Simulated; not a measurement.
# Bands by layer and vacuum level of the (211) face of bcc Li (8-atom slab), part 3 of 3

How far below the vacuum do the levels of the (211) face of bcc Li (8-atom slab) lie, and where along the normal do they sit?

DFT, PBE, plane-wave PAW, default files, scalar-relativistic (the session's first sound run).

So far, work function, upper face (eV): step 3 (relaxation) 2.99; step 4 (bands by layer) 2.98.

## (5) With r²SCAN

This step: DFT, r2SCAN, plane-wave PAW, default files, scalar-relativistic.

The run is repeated with r²SCAN on the same cell, to see how much the levels hang on the functional.

Contents of input.yaml:

```yaml
crystal:
  lattice:
    - [5.8195156884, 0.0, 0.0]
    - [-7.4066563307, 2.5917898158, 0.0]
    - [0.0, 0.0, 26.0286600801]
  atoms:
    - { symbol: Li, position: [0.7493595037, 0.7493595037, 0.680271613] }
    - { symbol: Li, position: [0.3283022709, 0.8283022709, 0.632977837] }
    - { symbol: Li, position: [0.1066787853, 0.1066787853, 0.5791273235] }
    - { symbol: Li, position: [0.7499999998, 0.2499999998, 0.527520927] }
    - { symbol: Li, position: [0.4166666668, 0.4166666668, 0.472479073] }
    - { symbol: Li, position: [0.0599878813, 0.5599878813, 0.4208726765] }
    - { symbol: Li, position: [0.8383643958, 0.8383643958, 0.367022163] }
    - { symbol: Li, position: [0.4173071629, 0.9173071629, 0.319728387] }
kpoints:
  mp_grid: { grid: [20, 20, 1] }
scf:
  occupations: { method: fermi_dirac, width: 0.05 }
  n_extra_bands: 8
hamiltonian:
  xc: r2scan
  pseudopotentials: { kind: paw }
output:
  forces: true
  write_potential: true
  volumetric_format: []
  eigenstates:
    kpoints:
      - [0.5, 0.0, 0.0]
      - [0.45833333, 0.0, 0.0]
      - [0.41666667, 0.0, 0.0]
      - [0.375, 0.0, 0.0]
      - [0.33333333, 0.0, 0.0]
      - [0.29166667, 0.0, 0.0]
      # [... 40 more points ...]
      - [0.25, -0.25, 0.0]
      - [0.375, -0.375, 0.0]
    e_range: [-8.0, 4.0]
    unfold:
      supercell_matrix: [[1, 0, 0], [0, 1, 0], [0, 0, 1]]
      layers:
        axis: 3
        edges: [0.153677, 0.389916, 0.458719, 0.541281, 0.610084, 0.846323]
```

Started as:

```sh
$ dft run input.yaml --threads 2 --pin off --max-ram 4096MiB --backend cpu --events-out ev --progress --plain --runs-dir out
```

Numbers of over 12 decimals in the logs are rounded to 6 here.

Log:

```text
[...]
Crystal: 8 atoms, lattice volume = 392.589 Å³
Basis set: ecut = 500 eV, 9979 PW (Γ), FFT grids on a1+a2, −2a1−a2, a3, exchange–correlation on 96×160×768 points (64 copies of the dense FFT grid, shifted against one another)
Bands: 20, of which v1, the nominal top of the filled ones, is band 12 counted from 1 (11 counted from 0)
Symmetry: 4 space group operations
[...]
k-points: 121 of 400
[...]
SCF iter   1: F=—  HF=-1640.067764 eV  |F-HF|=—  |Δ(HF+E_count)|=         —  Δρ=1.58e-3  dr2=1.60e-2  dr2_τ=2.41e-3  ethr=1.77e-3  ⟨swp⟩=10.6  Hψ=17973  notcnv=0  defer=17
[...]
SCF iter   6: F=-1640.072504 eV  HF=-1640.072504 eV  |F-HF|=5.15e-9  |Δ(HF+E_count)|=   3.11e-7  Δρ=6.16e-7  dr2=3.30e-9  dr2_τ=1.96e-11  ethr=4.17e-10  ⟨swp⟩=14.4  Hψ=15331  notcnv=0
SCF 1 converged in 6 iterations: F = -1640.072504 eV  dr2 = 3.30e-9
[...]
SCF converged after 6 iterations
Free energy (F): -1640.072504 eV
[...]
Internal energy: -1640.043493 eV  (E = F + TS)
E sigma→0 (E₀):  -1640.057999 eV
Entropy (-TS):   -0.029011 eV (-3.626 meV/atom)
Fermi energy:    -1.187591 eV
[...]
--- Forces (eV/Å), atoms counted from 1 ---
  atom   1  Li     0.00008252    -0.00013475     0.04544463
  atom   2  Li     0.00074498    -0.00121654    -0.00096818
  atom   3  Li     0.00062893    -0.00102704    -0.00022347
  atom   4  Li     0.01742750    -0.02845899    -0.01229700
  atom   5  Li    -0.01742750     0.02845899     0.01229700
  atom   6  Li    -0.00062893     0.00102704     0.00022347
  atom   7  Li    -0.00074498     0.00121654     0.00096818
  atom   8  Li    -0.00008252     0.00013475    -0.04544463
  max |Σ_I F_I| component: 1.73e-18 eV/Å
--- Band table (eV; the first three rows and the last of 121) ---
  k-point 0: bands = [... 8 lower, -4.9211, -4.3906, -3.4386, -2.2656, -1.1472, -0.8394, -0.2141, 0.0933, ... 4 higher]
  k-point 1: bands = [... 8 lower, -4.8749, -4.3443, -3.3916, -2.2164, -1.0960, -0.8839, -0.2726, 0.1259, ... 4 higher]
  k-point 2: bands = [... 8 lower, -4.7361, -4.2056, -3.2509, -2.0693, -0.9907, -0.9424, -0.4061, 0.2041, ... 4 higher]
  k-point 120: bands = [... 8 lower, -3.6676, -3.6676, -3.1391, -3.1391, -2.1671, -2.1671, -1.0580, -1.0580, ... 4 higher]
```

Wall time 82 s (2 threads of Arm Neoverse V1, shared host); peak memory 1.3 GiB.

This step gave:

| Quantity | Value |
| --- | --- |
| free energy | -1640.0725 eV |
| energy at zero smearing | -1640.0580 eV |
| smearing term TS | 0.02901 eV |
| Fermi energy | -1.188 eV |
| work function, upper face | 2.966 eV |
| work function, lower face | 2.966 eV |

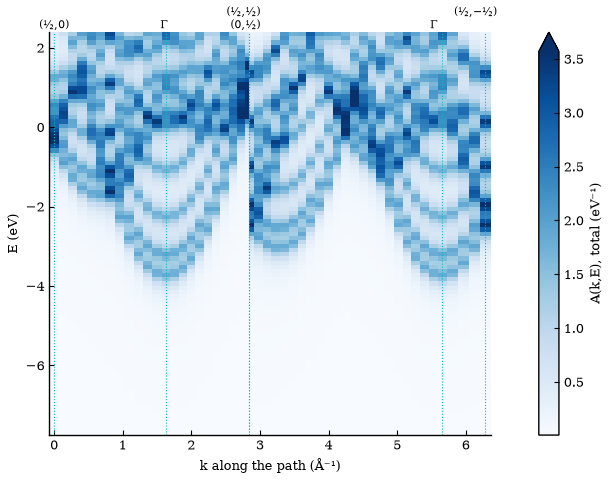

A(k,E), total over k along the path and E. Zero: Fermi level.

Peaks of A(k,E) at the labelled points: for each region the eleven nearest the zero at most, each over 6 % of that point's highest, and the highest may be left out; weight and spread sum the levels within three half widths or 0.3 eV, so near peaks share levels. Peaks of the spectral function, the first 40 of 71 rows:

```
point  weight on  E (eV)  A (1/eV)  weight near the peak  rms spread of levels (eV)
(½,0)      total   -0.32     3.614                     4                      0.254
(½,0)      total    0.14     2.845                     4                      0.337
(½,0)      total    0.54     2.347                     2                      0.193
(½,0)      total    1.26      1.89                     1                          0
(½,0)        top    0.18       0.9                 1.095                      0.316
(½,0)        top    0.56     0.823                 0.765                      0.193
(½,0)        top    1.24     0.547                 0.286                          0
(½,0)     middle   -0.34     0.918                 0.752                      0.169
(½,0)     middle    0.56     0.366                 0.204                       0.15
(½,0)     middle    1.26     0.437                 0.246                          0
    Γ      total   -3.72     1.849                     2                      0.265
    Γ      total    -3.2     1.894                     2                      0.265
    Γ      total   -2.26     1.773                     1                          0
    Γ      total   -1.08     1.784                     1                          0
    Γ      total    0.08     2.326                     2                      0.154
    Γ      total    0.32       2.4                     2                      0.154
    Γ      total       1      2.43                     2                      0.154
    Γ      total    1.24     2.387                     2                      0.154
    Γ      total    2.34     2.805                     2                      0.106
    Γ        top    -3.7     0.286                 0.435                      0.243
    Γ        top    -3.2     0.543                 0.435                      0.243
    Γ        top   -2.26     0.554                 0.318                          0
    Γ        top   -1.08     0.524                 0.296                          0
    Γ        top    0.06     0.673                  0.48                       0.14
    Γ        top    1.02      0.75                 0.658                      0.154
    Γ        top    1.24     0.772                 0.658                      0.154
    Γ        top    2.28     0.761                 0.555                      0.106
    Γ     middle   -3.74     0.512                  0.34                      0.148
    Γ     middle   -2.26     0.458                 0.275                          0
    Γ     middle   -1.08     0.158                 0.076                          0
    Γ     middle    0.34     0.563                 0.436                      0.145
    Γ     middle    1.28     0.249                 0.137                      0.121
    Γ     middle    2.24     0.581                 0.387                       0.09
(0,½)      total    0.36     4.381                     4                      0.176
(0,½)      total     0.7     4.992                     6                      0.279
(0,½)      total    0.98     4.724                     6                      0.365
(0,½)      total    1.56     3.852                     4                      0.277
(0,½)        top    0.72     1.332                 1.477                      0.251
(0,½)        top       1     1.397                 1.635                      0.341
(0,½)        top    1.56     0.857                 1.065                       0.27
```

The planar mean, electrostatic potential oscillates, so the rows of the table below give means over windows of 1.36 Å about each position, cut where the curve ends. Its maxima inside the range that stand out by 2 % of the span (Å: eV): 8.9: -0.722, 10.3: 0.211, 11.7: -0.0113, 13.0: 0.327, 14.4: -0.0113, 15.7: 0.211, 17.1: -0.722. Its minima: 8.4: -1.88, 9.5: -1.64, 11.0: -1.47, 12.3: -1.45, 13.7: -1.45, 15.0: -1.47, 16.5: -1.64, 17.6: -1.88.

From the Fermi level. Table of planar mean, electrostatic potential by z; means over each step:

```
z (Å)  planar mean, electrostatic potential (eV)
 0.68                                       2.97
 2.04                                       2.97
 3.40                                       2.96
 4.76                                       2.95
 6.12                                       2.78
 7.48                                       1.02
 8.84                                      -1.34
10.20                                     -0.670
11.56                                     -0.798
12.92                                     -0.573
14.28                                     -0.796
15.64                                     -0.656
17.00                                      -1.31
18.36                                      0.450
19.72                                       2.71
21.08                                       2.95
22.44                                       2.96
23.80                                       2.97
25.16                                       2.97
```

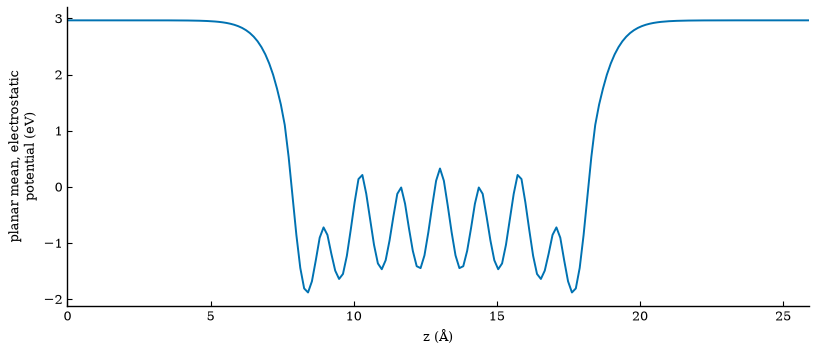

Planar mean, electrostatic potential, plotted against z.

Levels are drawn here with a half width of 0.2 eV, so heights of A(k,E) don't compare between steps with other widths.

The two runs compared:

```
                      quantity  this run  base run  difference
work function, upper face (eV)    2.9657    2.9843     -0.0186
work function, lower face (eV)    2.9657    2.9843     -0.0186
```

## (6) Constant-energy maps

This step: DFT, PBE, plane-wave PAW, default files, scalar-relativistic.

Analysers record intensity over the zone at fixed energy, so the same weights are taken on a square grid of wave vectors.

input.yaml, the sections that differ from step 5:

```yaml
hamiltonian:
  xc: pbe
  pseudopotentials: { kind: paw }
output:
  forces: true
  write_potential: true
  volumetric_format: []
  eigenstates:
    kpoints:
      - [0.1225831, -0.44669, 0.0]
      - [0.2790345, 0.35419, 0.0]
      - [0.4354859, 0.15507, 0.0]
      - [-0.4080627, -0.0440499, 0.0]
      - [-0.2516113, -0.2431699, 0.0]
      - [-0.0951599, -0.4422899, 0.0]
      # [... 305 more points ...]
      - [-0.1564514, 0.19912, 0.0]
      - [0.0, 0.0, 0.0]
    e_range: [-3.0, 1.5]
    unfold:
      supercell_matrix: [[1, 0, 0], [0, 1, 0], [0, 0, 1]]
      layers:
        axis: 3
        edges: [0.153677, 0.389916, 0.458719, 0.541281, 0.610084, 0.846323]
# crystal, kpoints, scf: as in step 5
```

Log:

```text
[...]
Crystal: 8 atoms, lattice volume = 392.589 Å³
Basis set: ecut = 420 eV, 7661 PW (Γ), FFT grids on a1+a2, −2a1−a2, a3, exchange–correlation on 48×72×360 points (8 copies of the dense FFT grid, shifted against one another)
Bands: 20, of which v1, the nominal top of the filled ones, is band 12 counted from 1 (11 counted from 0)
Symmetry: 4 space group operations
[...]
k-points: 121 of 400
[...]
SCF iter   1: F=—  HF=-1636.530581 eV  |F-HF|=—  |Δ(HF+E_count)|=         —  Δρ=5.80e-4  dr2=2.88e-2  ethr=1.77e-3  ⟨swp⟩=10.7  Hψ=17903  notcnv=0  defer=15
[...]
SCF iter   6: F=-1636.528757 eV  HF=-1636.528757 eV  |F-HF|=1.07e-8  |Δ(HF+E_count)|=   2.56e-7  Δρ=1.05e-6  dr2=1.57e-8  ethr=4.17e-10  ⟨swp⟩=14.3  Hψ=14854  notcnv=0
SCF 1 converged in 6 iterations: F = -1636.528757 eV  dr2 = 1.57e-8
[...]
SCF converged after 6 iterations
Free energy (F): -1636.528757 eV
[...]
Internal energy: -1636.496641 eV  (E = F + TS)
E sigma→0 (E₀):  -1636.512699 eV
Entropy (-TS):   -0.032115 eV (-4.014 meV/atom)
Fermi energy:    -1.224438 eV
[...]
--- Forces (eV/Å), atoms counted from 1 ---
  atom   1  Li     0.00018872    -0.00030818    -0.00368459
  atom   2  Li     0.00086378    -0.00141055    -0.00394957
  atom   3  Li     0.00048412    -0.00079057     0.00714390
  atom   4  Li     0.01653357    -0.02699921    -0.01065183
  atom   5  Li    -0.01653357     0.02699921     0.01065183
  atom   6  Li    -0.00048412     0.00079057    -0.00714390
  atom   7  Li    -0.00086378     0.00141055     0.00394957
  atom   8  Li    -0.00018872     0.00030818     0.00368459
  max |Σ_I F_I| component: 1.73e-18 eV/Å
--- Band table (eV; the first three rows and the last of 121) ---
  k-point 0: bands = [... 8 lower, -4.6192, -4.1394, -3.2713, -2.1971, -1.1807, -0.9228, -0.3537, -0.0591, ... 4 higher]
  k-point 1: bands = [... 8 lower, -4.5772, -4.0975, -3.2287, -2.1526, -1.1340, -0.9607, -0.4040, -0.0283, ... 4 higher]
  k-point 2: bands = [... 8 lower, -4.4514, -3.9716, -3.1013, -2.0197, -1.0521, -0.9939, -0.5197, 0.0472, ... 4 higher]
  k-point 120: bands = [... 8 lower, -3.4823, -3.4823, -3.0047, -3.0047, -2.1175, -2.1175, -1.0940, -1.0940, ... 4 higher]
```

The job ended after 81 s (2 threads; peak memory 1.5 GiB; 2.7 min of CPU time).

Numbers from this step:

- free energy: -1636.5288 eV
- energy at zero smearing: -1636.5127 eV
- smearing term TS: 0.03212 eV
- Fermi energy: -1.224 eV
- work function, upper face: 2.984 eV
- work function, lower face: 2.984 eV

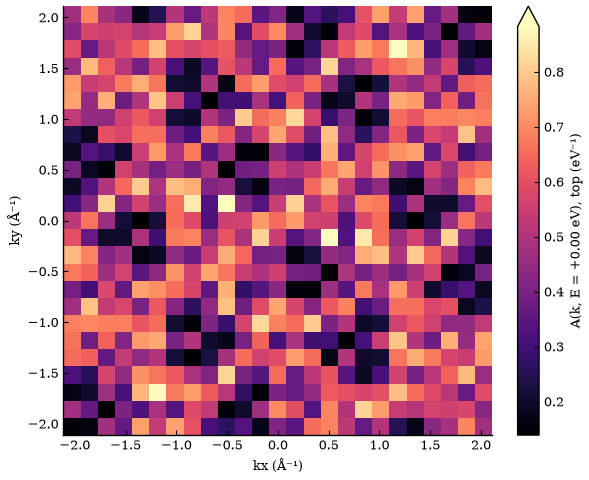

A(k, E = +0.00 eV), top over kx and ky. Zero: Fermi level; centre [0, 0, 0]; axes [1, 0, 0], [0, 1, 0].

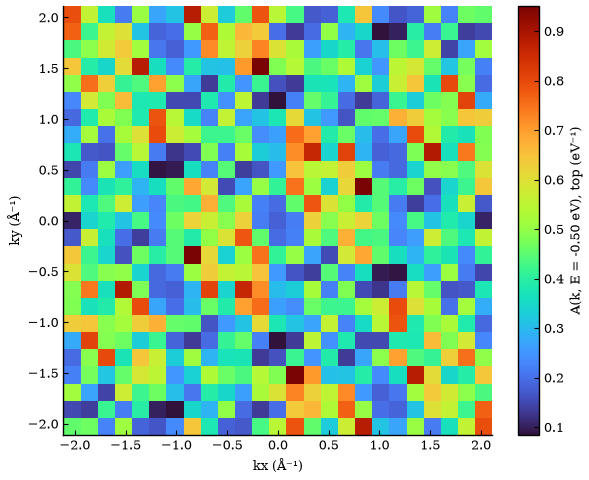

A(k, E = -0.50 eV), top over kx and ky. Zero: Fermi level; centre [0, 0, 0]; axes [1, 0, 0], [0, 1, 0].

Levels are drawn here with a half width of 0.2 eV, so heights of A(k,E) don't compare between steps with other widths.

In the map at +0.00 eV the intensity peaks 2.06 Å⁻¹ from the map's centre (the map runs past the first zone), and 81 % of the points pass 30 % of that peak; the grid step of 0.17 Å⁻¹ is coarse against sharp contours.

## (7) Another try

In this try the input is made faulty on purpose, to show what that does.

This step: DFT, PBE, plane-wave PAW, default files, scalar-relativistic; changed: scf.max_iter = 2.

input.yaml, the sections that differ from step 6:

```yaml
scf:
  occupations: { method: fermi_dirac, width: 0.05 }
  n_extra_bands: 8
  max_iter: 2
output:
  forces: true
  write_potential: true
  volumetric_format: []
  dos:
    projected: true
    de: 0.05
    e_range: [-30, 12]
    method: { smearing: { sigma: 0.15, scheme: gaussian } }
# crystal, kpoints, hamiltonian: as in step 6
```

Log:

```text
basis.fft_grid_basis auto: the FFT boxes are laid along the combinations [[1, 1, 0], [-2, -1, 0], [0, 0, 1]] of the cell's own vectors, 3.039, 4.963 and 26.029 Å long. The dense box has 24×36×180 points. Along the cell's own vectors, as sized, it would have 40×54×180, 2.50 times as many. basis.fft_grid_basis: typed keeps the cell's own vectors: state it where this run's energies or levels are differenced outside the  [...]
scf.n_extra_bands = 8 over 12 filled bands (N_el = 24.0): the run solves 20 bands
Engine: dft, aarch64-unknown-linux-gnu
Pseudopotentials: kind: paw
Pseudopotential: Li, paw, valence charge 3, recommended cutoff 420 eV (normal), Li.paw
Functional definition: PBE
  parameter kappa = 0.804
  parameter beta = 0.066725
  exchange = pbe_x(kappa = kappa, mu = beta*pi^2/3)
  correlation = pbe_c(beta = beta)
Crystal: 8 atoms, lattice volume = 392.589 Å³
Basis set: ecut = 420 eV, 7661 PW (Γ), FFT grids on a1+a2, −2a1−a2, a3, exchange–correlation on 48×72×360 points (8 copies of the dense FFT grid, shifted against one another)
Bands: 20, of which v1, the nominal top of the filled ones, is band 12 counted from 1 (11 counted from 0)
Symmetry: 4 space group operations
Space group: P21/m (ITA 11), of the structure as read, at distance tolerance 7.3e-5 Å
k-points: 121 of 400
Non-local potential: Li, projectors of the file, l = 0: 3, l = 1: 2, l = 2: 1
PAW form: soft (Blöchl's): semilocal exchange-correlation on the pseudo side does not see the compensation charge
PAW one-centre angular grid: Li, 110 points (default); XC on 64 Gauss nodes
Initial density: superposition of atomic densities (neutral atoms: chi_scale 0, normalization atom), corrected by the library's trained network
Initial wavefunctions: pseudopotential atomic-orbital guess
Functional: x = pbe(κ = 0.804, μ = 0.219515), c = pbe(β = 0.066725)
SCF iter   1: F=—  HF=-1636.530315 eV  |F-HF|=—  |Δ(HF+E_count)|=         —  Δρ=6.02e-4  dr2=3.42e-2  ethr=1.77e-3  ⟨swp⟩=7.2  Hψ=31761  notcnv=0
preconditioner: auto → LDOS  [metal: Δε(μ)=0.015 eV  Ē_g=3.348 eV  σ=0.050 eV  W_gap=0.07  n_scr=32 (ndim 8)  ℏωp=5.3 eV  f_vac=0.477  D(μ)=3.89/eV (n_scr^D=16)  β→1.0]
SCF iter   2: F=—  HF=-1636.528600 eV  |F-HF|=—  |Δ(HF+E_count)|=   1.71e-3  Δρ=1.88e-4  dr2=7.45e-4  ethr=1.42e-4  ⟨swp⟩=6.5  Hψ=14164  notcnv=0
Error: did not converge after 2 iterations: dr2 = 7.45e-4 (threshold 1.00e-7), under the density mixer `msr1`, which `scf.mixing.algorithm: auto` chose by the deck's other keys (type `scf.mixing.algorithm: msr1` to keep it); raise `scf.max_iter`, which need not help a stalled SCF, or adjust the mixing (`scf.mixing`) or, under a smearing, its width (`scf.occupations.width`, in either direction: another width is another result); this SCF holds its density and magnetisation to the symmetry operations that it keeps, and cannot end on a state that breaks one of them: if the state sought breaks one, re-run with `crystal.symmetry.detect: [rest of the remark cut]
```

It took 23 s on 2 threads; peak memory 0.96 GiB.

No converged result was reached; the numbers in the log don't describe the system.

The program's message: “Error: did not converge after 2 iterations: dr2 = 7.45e-4 (threshold 1.00e-7), under the density mixer `msr1`, which `scf.mixing.algorithm: auto` chose by the deck's other keys (type `scf.mixing.algor …”

The fault put into the input: too few SCF iterations (scf.max_iter = 2).

## (8) Summary of results

```json
{"work function": "2.98 eV", "states held at the top": "0.16 eV at (½,0) (39 % on each face); 1.20 eV at (½,½) (42 % on each face)"}
```

The Fermi level of the (211) face of bcc Li (8-atom slab) lies 2.98 eV below the vacuum. 2 levels of weight over 0.3 between −3.0 and 2.9 eV at the labelled points keep to the outer layers (over 36 % in the top region, under 6 % in the middle), as surface states do (in so thin a slab a quantum-well level with a node in the middle can look the same); of these the nearest to the zero is at 0.16 eV ((½,0)), an empty state that only inverse or two-photon photoemission would see. With r²SCAN, the work function stays within 0.02 eV. Small or evenly spaced maxima in the DOS and spectra can be ripples of the k-mesh or the slab's few quantum-well levels. The slab's own atoms span 9.4 Å, so bulk bands appear as a few quantum-well levels, and states of the two faces can mix.

[Logs are printed without paths, hosts, clocks, repeated set-up lines and the standing remarks that a program may print on its own settings, such as how far it seeks lower states.]

[Hosts, paths, dates, database ids (printed as entryN), source tags and the programs' standing remarks are cut or masked in the printed files.]

[Maps of the electrostatic potential energy from the program leave out the sawtooth potential of an applied field or a dipole correction, so their vacuum need not be flat; work functions include it.]
